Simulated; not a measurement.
# V_F-H in MgF2 (P4_2/mnm), charge 0

One charge state (0) of a complex in MgF2 (P4_2/mnm), run in a cell of 72 host atoms with 1 F taken out and 1 H put in.

Main program and level: unnamed code; plane-wave PAW DFT, PBEsol; relaxation and single points of a defect supercell.

## (1) The structure

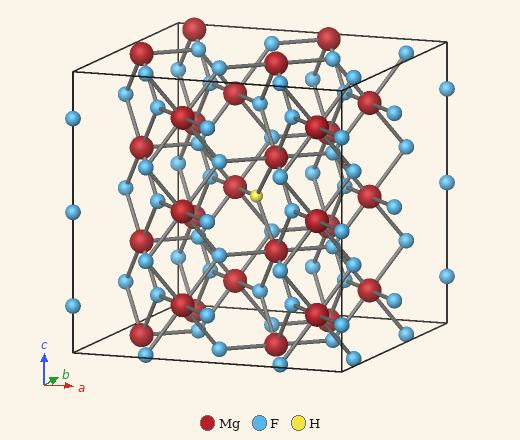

Start, viewed slightly off an axis; magnesium red, fluorine blue, hydrogen yellow. Bonds to atoms that aren't drawn are left out. Some periodic images of atoms are drawn too.

The cell holds 72 atoms: 24 Mg, 47 F and 1 H. Its edges and angles: a = 9.279 Å, b = 9.279 Å, c = 9.191 Å, α = 90.0°, β = 90.0°, γ = 90.0°. It derives from MgF2 (space group P4_2/mnm). Nearest the centre at fractional (0.402, 0.598, 0.500): H72 at 0.28 Å, Mg25 at 1.99 Å, Mg67 at 2.00 Å, Mg61 at 2.00 Å, F47 at 2.58 Å, F34 at 2.82 Å, F28 at 2.82 Å, F15 at 2.82 Å.

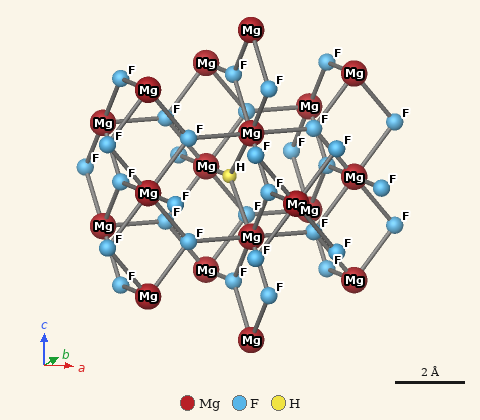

The atoms within 5 Å of the centre.

The host's dielectric constants go in as inputs: (2.03, 2.03, 2.06) for the electrons alone, (5.73, 5.73, 4.84) with the ions, from a response run on this crystal (DFPT, PBEsol) at that run's own cell.

The cell's shortest repeat is 9.2 Å.

The run is spin-polarised, with the moment locked to 2 μB.

## (2) Geometry, PBEsol

Random displacements of about 0.05 Å break the site symmetry at the start, so that the relaxation can reach a distorted minimum if there is one. Forces are taken at one point at (¼, ¼, ¼). The moment is locked at 2 μB to get this spin state; other moments, where tried, are runs of their own.

q0_M2.relax/input.yaml

```yaml
crystal:
  lattice:
    - [9.27873723, 0.0, 0.0]
    - [0.0, 9.27873723, 0.0]
    - [0.0, 0.0, 9.19092355]
  atoms:
    - { symbol: Mg, position: [0.25, 0.25, 0.16666667] }
    - { symbol: Mg, position: [0.0, 0.0, 0.0] }
    - { symbol: F, position: [0.34826869, 0.34826869, 0.0] }
    - { symbol: F, position: [0.40173131, 0.09826869, 0.16666667] }
    - { symbol: F, position: [0.15173131, 0.15173131, 0.0] }
    - { symbol: F, position: [0.09826869, 0.40173131, 0.16666667] }
    - { symbol: Mg, position: [0.25, 0.25, 0.5] }
    - { symbol: Mg, position: [0.0, 0.0, 0.33333333] }
    - { symbol: F, position: [0.34826869, 0.34826869, 0.33333333] }
    - { symbol: F, position: [0.40173131, 0.09826869, 0.5] }
    - { symbol: F, position: [0.15173131, 0.15173131, 0.33333333] }
    - { symbol: F, position: [0.09826869, 0.40173131, 0.5] }
    - { symbol: Mg, position: [0.25, 0.25, 0.83333333] }
    - { symbol: Mg, position: [0.0, 0.0, 0.66666667] }
    - { symbol: F, position: [0.34826869, 0.34826869, 0.66666667] }
    - { symbol: F, position: [0.40173131, 0.09826869, 0.83333333] }
    - { symbol: F, position: [0.15173131, 0.15173131, 0.66666667] }
    - { symbol: F, position: [0.09826869, 0.40173131, 0.83333333] }
    - { symbol: Mg, position: [0.25, 0.75, 0.16666667] }
    - { symbol: Mg, position: [0.0, 0.5, 0.0] }
    - { symbol: F, position: [0.34826869, 0.84826869, 0.0] }
    - { symbol: F, position: [0.40173131, 0.59826869, 0.16666667] }
    - { symbol: F, position: [0.15173131, 0.65173131, 0.0] }
    - { symbol: F, position: [0.09826869, 0.90173131, 0.16666667] }
    - { symbol: Mg, position: [0.25, 0.75, 0.5] }
    - { symbol: Mg, position: [0.0, 0.5, 0.33333333] }
    - { symbol: F, position: [0.34826869, 0.84826869, 0.33333333] }
    - { symbol: F, position: [0.15173131, 0.65173131, 0.33333333] }
    - { symbol: F, position: [0.09826869, 0.90173131, 0.5] }
    - { symbol: Mg, position: [0.25, 0.75, 0.83333333] }
    - { symbol: Mg, position: [0.0, 0.5, 0.66666667] }
    - { symbol: F, position: [0.34826869, 0.84826869, 0.66666667] }
    - { symbol: F, position: [0.40173131, 0.59826869, 0.83333333] }
    - { symbol: F, position: [0.15173131, 0.65173131, 0.66666667] }
    - { symbol: F, position: [0.09826869, 0.90173131, 0.83333333] }
    - { symbol: Mg, position: [0.75, 0.25, 0.16666667] }
    - { symbol: Mg, position: [0.5, 0.0, 0.0] }
    - { symbol: F, position: [0.84826869, 0.34826869, 0.0] }
    - { symbol: F, position: [0.90173131, 0.09826869, 0.16666667] }
    - { symbol: F, position: [0.65173131, 0.15173131, 0.0] }
    - { symbol: F, position: [0.59826869, 0.40173131, 0.16666667] }
    - { symbol: Mg, position: [0.75, 0.25, 0.5] }
    - { symbol: Mg, position: [0.5, 0.0, 0.33333333] }
    - { symbol: F, position: [0.84826869, 0.34826869, 0.33333333] }
    - { symbol: F, position: [0.90173131, 0.09826869, 0.5] }
    - { symbol: F, position: [0.65173131, 0.15173131, 0.33333333] }
    - { symbol: F, position: [0.59826869, 0.40173131, 0.5] }
    - { symbol: Mg, position: [0.75, 0.25, 0.83333333] }
    - { symbol: Mg, position: [0.5, 0.0, 0.66666667] }
    - { symbol: F, position: [0.84826869, 0.34826869, 0.66666667] }
    - { symbol: F, position: [0.90173131, 0.09826869, 0.83333333] }
    - { symbol: F, position: [0.65173131, 0.15173131, 0.66666667] }
    - { symbol: F, position: [0.59826869, 0.40173131, 0.83333333] }
    - { symbol: Mg, position: [0.75, 0.75, 0.16666667] }
    - { symbol: Mg, position: [0.5, 0.5, 0.0] }
    - { symbol: F, position: [0.84826869, 0.84826869, 0.0] }
    - { symbol: F, position: [0.90173131, 0.59826869, 0.16666667] }
    - { symbol: F, position: [0.65173131, 0.65173131, 0.0] }
    - { symbol: F, position: [0.59826869, 0.90173131, 0.16666667] }
    - { symbol: Mg, position: [0.75, 0.75, 0.5] }
    - { symbol: Mg, position: [0.5, 0.5, 0.33333333] }
    - { symbol: F, position: [0.84826869, 0.84826869, 0.33333333] }
    - { symbol: F, position: [0.90173131, 0.59826869, 0.5] }
    - { symbol: F, position: [0.65173131, 0.65173131, 0.33333333] }
    - { symbol: F, position: [0.59826869, 0.90173131, 0.5] }
    - { symbol: Mg, position: [0.75, 0.75, 0.83333333] }
    - { symbol: Mg, position: [0.5, 0.5, 0.66666667] }
    - { symbol: F, position: [0.84826869, 0.84826869, 0.66666667] }
    - { symbol: F, position: [0.90173131, 0.59826869, 0.83333333] }
    - { symbol: F, position: [0.65173131, 0.65173131, 0.66666667] }
    - { symbol: F, position: [0.59826869, 0.90173131, 0.83333333] }
    - { symbol: H, position: [0.380231, 0.619769, 0.5] }
  host:
    repeats: [2, 2, 3]
    atoms:
      - { symbol: Mg, position: [0.5, 0.5, 0.5] }
      - { symbol: Mg, position: [0.0, 0.0, 0.0] }
      - { symbol: F, position: [0.69653738, 0.69653738, 0.0] }
      - { symbol: F, position: [0.80346262, 0.19653738, 0.5] }
      - { symbol: F, position: [0.30346262, 0.30346262, 0.0] }
      - { symbol: F, position: [0.19653738, 0.80346262, 0.5] }
basis:
  ecutwfc: 420
  xc_grid: 2
hamiltonian:
  xc: pbesol
  pseudopotentials: { kind: paw, paw: { folder: soft_1 }, xc_functional: pbe }
kpoints:
  mp_grid: { grid: [1, 1, 1], shift: [0.25, 0.25, 0.25] }
magnetization:
  spin_polarized: true
  initial_magnetization: 2
  spin_locking: { lock_magnetization: hard }
scf:
  occupations: { method: fixed }
  max_iter: 60
output:
  forces: true
  charged_corrections:
    epsilon: [2.03, 2.03, 2.06]
    static_epsilon: [5.73, 5.73, 4.84]
    defect_position: [0.401731, 0.598269, 0.5]
relax:
  f_tol: 0.02
  max_steps: 80
  random_displacement: { amplitude: 0.05, seed: 4983 }
checkpoint:
  write: "../q0_M2.relax.run"
  compress: false
  write_wavefunctions: true
  write_every: 100000
```

The run is started by

```
dft run input.yaml --threads 4 --pin off --max-ram 7536MiB --backend cpu --events-out ev --progress --plain --runs-dir out
```

Numbers of over 12 decimals in the logs are rounded to 6 here.

Log:

```text
[... repeated set-up lines and file paths are left out, and long positions are rounded to six places ...]
Engine: dft, aarch64-unknown-linux-gnu
Pseudopotentials: kind: paw
Pseudopotential: Mg, paw, valence charge 10, recommended cutoff 420 eV (normal), soft_1/Mg.paw
Pseudopotential: F, paw, valence charge 7, recommended cutoff 420 eV (normal), soft_1/F.paw
Pseudopotential: H, paw, valence charge 1, recommended cutoff 420 eV (normal), soft_1/H.paw
Functional definition: PBEsol
  exchange = pbesol_x
  correlation = pbesol_c
Crystal: 72 atoms, lattice volume = 791.292 Å³
Basis set: ecut = 420 eV, 15483 PW (Γ), exchange–correlation on 128×128×128 points (8 copies of the dense FFT grid, shifted against one another)
Bands: 358, of which v1, the nominal top of the filled ones, is band 285 counted from 1 (284 counted from 0)
Symmetry: 1 space group operations
k-points: 1
Non-local potential: Mg, projectors of the file, l = 0: 3, l = 1: 2, l = 2: 1
Non-local potential: F, projectors of the file, l = 0: 2, l = 1: 2, l = 2: 1
Non-local potential: H, projectors of the file, l = 0: 2, l = 1: 1
PAW form: soft (Blöchl's): semilocal exchange-correlation on the pseudo side does not see the compensation charge
PAW frozen core: Mg, regenerated for the run's functional, and the local potential with it (the file was generated under x = pbe(κ = 0.804, μ = 0.219515), c = pbe(β = 0.066725))
PAW frozen core: F, regenerated for the run's functional, and the local potential with it (the file was generated under x = pbe(κ = 0.804, μ = 0.219515), c = pbe(β = 0.066725))
PAW one-centre angular grid: Mg, 110 points (default); XC on 64 Gauss nodes
PAW one-centre angular grid: F, 110 points (default); XC on 64 Gauss nodes
PAW one-centre angular grid: H, 110 points (default); XC on 64 Gauss nodes
Initial density: superposition of atomic densities (chi_scale 0.1, normalization cell, long waves kept (reshape's long-wave potential 0.48 eV rms))
Starting moments: Σ|m| = 2 μB on 72 of 72 sites
Initial wavefunctions: pseudopotential atomic-orbital guess
Functional: x = pbesol(κ = 0.804, μ = 0.123457), c = pbesol(β = 0.046)
SCF iter   1: F=—  HF=-83665.683351 eV  |F-HF|=—  |Δ(HF+E_count)|=         —  Δρ=6.30e-2 (↑5.93e-2 ↓6.30e-2)  dr2=9.06e1  dr2_m=2.54e-1  M=2.000 μB ∫|m|=2.023 μB  β_m=0.30  ethr=3.10e-3  ⟨swp⟩=5.0  Hψ=2132  notcnv=0  defer=138
preconditioner: auto → Resta (q_TF=auto, 2.583 Å⁻¹)  ε∞=3.7  [insulator: Δε(μ)=0.182 eV  Ē_g=13.456 eV  n_scr=250 (ndim 8)  ℏωp=22.2 eV  f_vac=0.002  ε∞_Penn≈3.7]
spin=Collinear: Resta preconditioning applied to the charge; magnetization (m = ρ↑ − ρ↓) channel mixes plain (no charge-response kernel on spin).
SCF iter   2: F=—  HF=-83645.885305 eV  |F-HF|=—  |Δ(HF+E_count)|=    1.98e1  Δρ=3.70e-2 (↑3.38e-2 ↓3.70e-2)  dr2=3.41e1  dr2_m=6.35e-2  M=2.000 μB ∫|m|=2.004 μB  β_m=0.49  ethr=3.10e-3  ⟨swp⟩=2.5  Hψ=1298  notcnv=0  defer=138
SCF iter   3: F=—  HF=-83637.239013 eV  |F-HF|=—  |Δ(HF+E_count)|=    8.65e0  Δρ=1.75e-2 (↑1.16e-2 ↓1.75e-2)  dr2=6.66e0  dr2_m=3.13e-1  M=2.000 μB ∫|m|=2.020 μB  β_m=0.60  ethr=3.10e-3  ⟨swp⟩=2.5  Hψ=1302  notcnv=0  defer=142
SCF iter   4: F=—  HF=-83636.159336 eV  |F-HF|=—  |Δ(HF+E_count)|=    1.08e0  Δρ=8.10e-3 (↑6.33e-3 ↓8.10e-3)  dr2=2.18e0  dr2_m=2.84e-2  M=2.000 μB ∫|m|=2.008 μB  β_m=0.66  ethr=1.17e-3  ⟨swp⟩=3.5  Hψ=841  notcnv=0  defer=138
SCF iter   5: F=—  HF=-83635.936338 eV  |F-HF|=—  |Δ(HF+E_count)|=   2.23e-1  Δρ=7.17e-3 (↑2.62e-3 ↓7.17e-3)  dr2=1.03e0  dr2_m=7.22e-2  M=2.000 μB ∫|m|=2.020 μB  β_m=0.62  ethr=3.82e-4  ⟨swp⟩=3.0  Hψ=1337  notcnv=0  defer=142
SCF iter   6: F=—  HF=-83635.818936 eV  |F-HF|=—  |Δ(HF+E_count)|=   1.17e-1  Δρ=4.09e-3 (↑1.19e-3 ↓4.09e-3)  dr2=3.54e-1  dr2_m=3.06e-2  M=2.000 μB ∫|m|=2.017 μB  β_m=0.72  ethr=1.80e-4  ⟨swp⟩=2.5  Hψ=878  notcnv=0  defer=142
SCF iter   7: F=—  HF=-83635.794702 eV  |F-HF|=—  |Δ(HF+E_count)|=   2.42e-2  Δρ=1.35e-3 (↑5.86e-4 ↓1.35e-3)  dr2=3.00e-2  dr2_m=3.16e-3  M=2.000 μB ∫|m|=2.013 μB  β_m=0.79  ethr=6.21e-5  ⟨swp⟩=3.0  Hψ=734  notcnv=0  defer=142
SCF iter   8: F=—  HF=-83635.797685 eV  |F-HF|=—  |Δ(HF+E_count)|=   2.98e-3  Δρ=9.78e-4 (↑3.80e-4 ↓9.78e-4)  dr2=1.90e-2  dr2_m=1.12e-3  M=2.000 μB ∫|m|=2.012 μB  β_m=0.76  ethr=5.26e-6  ⟨swp⟩=2.5  Hψ=1014  notcnv=0  defer=142
SCF iter   9: F=—  HF=-83635.797238 eV  |F-HF|=—  |Δ(HF+E_count)|=   4.47e-4  Δρ=4.20e-4 (↑1.82e-4 ↓4.20e-4)  dr2=3.37e-3  dr2_m=3.51e-4  M=2.000 μB ∫|m|=2.013 μB  β_m=0.83  ethr=3.33e-6  ⟨swp⟩=2.0  Hψ=589  notcnv=0  defer=142
SCF iter  10: F=—  HF=-83635.799156 eV  |F-HF|=—  |Δ(HF+E_count)|=   1.92e-3  Δρ=3.27e-4 (↑1.19e-4 ↓3.27e-4)  dr2=2.02e-3  dr2_m=1.66e-4  M=2.000 μB ∫|m|=2.013 μB  β_m=0.78  ethr=5.92e-7  ⟨swp⟩=2.0  Hψ=942  notcnv=0  defer=142
SCF iter  11: F=—  HF=-83635.799141 eV  |F-HF|=—  |Δ(HF+E_count)|=   1.56e-5  Δρ=2.16e-4 (↑5.13e-5 ↓2.16e-4)  dr2=9.57e-4  dr2_m=7.35e-5  M=2.000 μB ∫|m|=2.012 μB  β_m=0.66  ethr=3.55e-7  ⟨swp⟩=2.0  Hψ=875  notcnv=0  defer=142
SCF iter  12: F=—  HF=-83635.799096 eV  |F-HF|=—  |Δ(HF+E_count)|=   4.47e-5  Δρ=1.03e-4 (↑2.27e-5 ↓1.03e-4)  dr2=2.27e-4  dr2_m=1.60e-5  M=2.000 μB ∫|m|=2.012 μB  β_m=0.68  ethr=1.68e-7  ⟨swp⟩=1.0  Hψ=584  notcnv=0  defer=142
[...]
relax step  23: F+E_penalty+E_count = -83638.89018754 eV  Δ(F+E_penalty+E_count) = -7.979e-3 eV  max|allowed force component| = 8.313e-2 eV/Å  Δτ_max = 0.1995 Å  (8 SCF iters, dr2 threshold 3.96e-6 eV, accepted)
relax step  24: F+E_penalty+E_count = -83638.90520847 eV  Δ(F+E_penalty+E_count) = -1.502e-2 eV  max|allowed force component| = 5.158e-2 eV/Å  Δτ_max = 0.1970 Å  (6 SCF iters, dr2 threshold 6.91e-6 eV, accepted)
relax step  25: F+E_penalty+E_count = -83638.92155031 eV  Δ(F+E_penalty+E_count) = -1.634e-2 eV  max|allowed force component| = 5.030e-2 eV/Å  Δτ_max = 0.1951 Å  (8 SCF iters, dr2 threshold 1.02e-6 eV, accepted)
relax step  26: F+E_penalty+E_count = -83638.93429364 eV  Δ(F+E_penalty+E_count) = -1.274e-2 eV  max|allowed force component| = 4.085e-2 eV/Å  Δτ_max = 0.1932 Å  (8 SCF iters, dr2 threshold 9.74e-7 eV, accepted)
relax step  27: F+E_penalty+E_count = -83638.94187660 eV  Δ(F+E_penalty+E_count) = -7.583e-3 eV  max|allowed force component| = 5.376e-2 eV/Å  Δτ_max = 0.1911 Å  (7 SCF iters, dr2 threshold 1.10e-6 eV, accepted)
relax step  28: F+E_penalty+E_count = -83638.94251617 eV  Δ(F+E_penalty+E_count) = -6.396e-4 eV  max|allowed force component| = 5.755e-2 eV/Å  Δτ_max = 0.0210 Å  (5 SCF iters, dr2 threshold 1.91e-6 eV, accepted)
relax step  29: F+E_penalty+E_count = -83638.94624524 eV  Δ(F+E_penalty+E_count) = -3.729e-3 eV  max|allowed force component| = 8.601e-3 eV/Å  Δτ_max = 0.0715 Å  (6 SCF iters, dr2 threshold 3.31e-6 eV, accepted)
relax step  30: F+E_penalty+E_count = -83638.94624545 eV  Δ(F+E_penalty+E_count) = -2.043e-7 eV  max|allowed force component| = 8.613e-3 eV/Å  Δτ_max = 0.0000 Å  (4 SCF iters, accepted)
[...]
relax step  31: F+E_penalty+E_count = -83638.94636776 eV  Δ(F+E_penalty+E_count) = -1.223e-4 eV  max|allowed force component| = 1.203e-2 eV/Å  Δτ_max = 0.0467 Å  (7 SCF iters, accepted)
NSCF: frozen V_eff on 1 k-points
the band table was solved once a step of the walk had ended and its energy, with any forces and stress, was formed, with the checks that follow a solve (3020 applications of the Hamiltonian). They found nothing against the state; [...]
SCF converged after 7 iterations
Stability checked in part: among states of this total moment the steps that led to this state did not find it unstable. No probe was made; neither looks for a lower state of another moment (fixed_total_moment; see scf.lower_state_search)
Magnetization: 2.0000 μB (286.0000 up, 284.0000 down)
Absolute magnetization: 2.0322 μB (∫|ρ↑−ρ↓|, with the PAW one-centre terms)
Spin contamination: 0.0025 ħ² per cell (⟨S²⟩ above its minimum at these occupations)
Per-site moments (μB) at R_I (Å): [(0.000892832, 0.819546), (4.517573048718635e-5, 0.817879), (0.026566, 0.825386), [... 69 left out ...]
Free energy (F): -83638.946368 eV
Harris-Foulkes:  -83638.946368 eV  (|F-HF|=3.84e-9)
Internal energy: -83638.946368 eV  (E = F + TS)
E sigma→0 (E₀):  -83638.946368 eV
Fermi energy:    7.292846 (↑ 7.292846, ↓ 2.024621) eV
--- Per-component energies (eV) ---
  E_band       = -9894.099885
  E_kinetic    = 11063.083535
  E_local      = -66351.333341  (includes V_loc(G=0)·N_el)
  E_nonlocal   = 8801.198209
  E_hartree    = 23254.579818
  E_xc         = -4239.749156
  E_vxc        = -5476.566979  (∫ρ·V_xc dr)
  E_paw        = -16276.702125  (= ΣΔE_a)
  E_vpaw       = -4439.676626  (= ΣTr[D̂ρ^β])
  E_aug_tail   = 0.029084  (compensation charges beyond the density's cutoff)
  E_ewald      = -39893.459892
  E_core_change = 3.407501  (= ΣΔE_core)
  E_smearing   = -0.000000  (= −TS)
  E_closure    = 0.000000  (closes the sum)
  Σ components = -83638.946368   (vs F -83638.946368, Δ=0.00e0)
--- Forces (eV/Å), atoms counted from 1 ---
  atom   1  Mg    -0.00644104     0.00317693     0.00117486
  atom   2  Mg    -0.00143792     0.00209992    -0.00222546
  [... 12 atoms left out ...]
  atom  15  F      0.00004872    -0.00242402     0.00119912
  [... 9 atoms left out ...]
  atom  25  Mg     0.00524030    -0.00128560     0.00558876
  [... 2 atoms left out ...]
  atom  28  F     -0.00291760    -0.00086469    -0.01074426
  [... 3 atoms left out ...]
  atom  32  F      0.00030960     0.00251071     0.00089668
  [... 1 atom left out ...]
  atom  34  F     -0.00206585     0.00187732     0.00099305
  [... 12 atoms left out ...]
  atom  47  F      0.00318714    -0.00351733    -0.00241585
  [... 13 atoms left out ...]
  atom  61  Mg     0.00048121     0.00338662     0.00385874
  [... 5 atoms left out ...]
  atom  67  Mg    -0.00028788     0.00247891    -0.00386402
  [... 2 atoms left out ...]
  atom  70  F      0.00252854     0.00261292     0.00196627
  [... 1 atom left out ...]
  atom  72  H     -0.00773345    -0.00184210     0.00391119
  max |Σ_I F_I| component: 1.86e-5 eV/Å
--- Band table (eV) ---
  k-point 0 ↑: bands = ["-68.4634", "-68.4488", "-68.4016", "-68.4000", [... 350 left out ...] "17.7003", "17.7246", "17.7663", "17.8439"]
  k-point 0 ↓: bands = ["-68.4422", "-68.4284", "-68.3992", "-68.3887", [... 350 left out ...] "17.7280", "17.7953", "17.8252", "17.8869"]
--- Relaxed structure (31 steps of the walk, 31 accepted, 0 SCFs on fresh bases) ---
  F+E_penalty+E_count = -83638.94636776 eV   max|allowed force component| = 1.203e-2 eV/Å
  atoms:
    - { symbol: Mg, position: [0.250207, 0.248942, 0.171258] }
    - { symbol: Mg, position: [0.001919, 0.001579, 0.004601] }
    [... 12 atoms left out ...]
    - { symbol: F, position: [0.348292, 0.351908, 0.671953] }
    [... 9 atoms left out ...]
    - { symbol: Mg, position: [0.250843, 0.751541, 0.504875] }
    [... 2 atoms left out ...]
    - { symbol: F, position: [0.152768, 0.652772, 0.338186] }
    [... 3 atoms left out ...]
    - { symbol: F, position: [0.349919, 0.849573, 0.671004] }
    [... 1 atom left out ...]
    - { symbol: F, position: [0.154871, 0.651308, 0.671300] }
    [... 12 atoms left out ...]
    - { symbol: F, position: [0.596312, 0.404287, 0.506443] }
    [... 13 atoms left out ...]
    - { symbol: Mg, position: [0.504256, 0.502772, 0.337427] }
    [... 5 atoms left out ...]
    - { symbol: Mg, position: [0.500493, 0.503336, 0.673447] }
    [... 2 atoms left out ...]
    - { symbol: F, position: [0.653327, 0.654033, 0.672062] }
    [... 1 atom left out ...]
    - { symbol: H, position: [0.250964, 0.501534, 0.157125] }
```

Elapsed: 14 min, on 4 threads of Arm Neoverse V1, shared host; peak memory 3.1 GiB; 53 min of CPU time.

[end of part 1 of 2]

[Logs are printed without paths, hosts, clocks, repeated set-up lines and the standing remarks that a program may print on its own settings, such as how far it seeks lower states.]

[Hosts, paths, dates, database ids (printed as entryN), source tags and the programs' standing remarks are cut or masked in the printed files.]

[A defect's name tells the site on which it was built; relaxed atoms can leave that site.]

[For some hosts the program warned that the k-mesh of the response run may be too coarse for force constants and the static dielectric constant; such warnings are not shown here.]
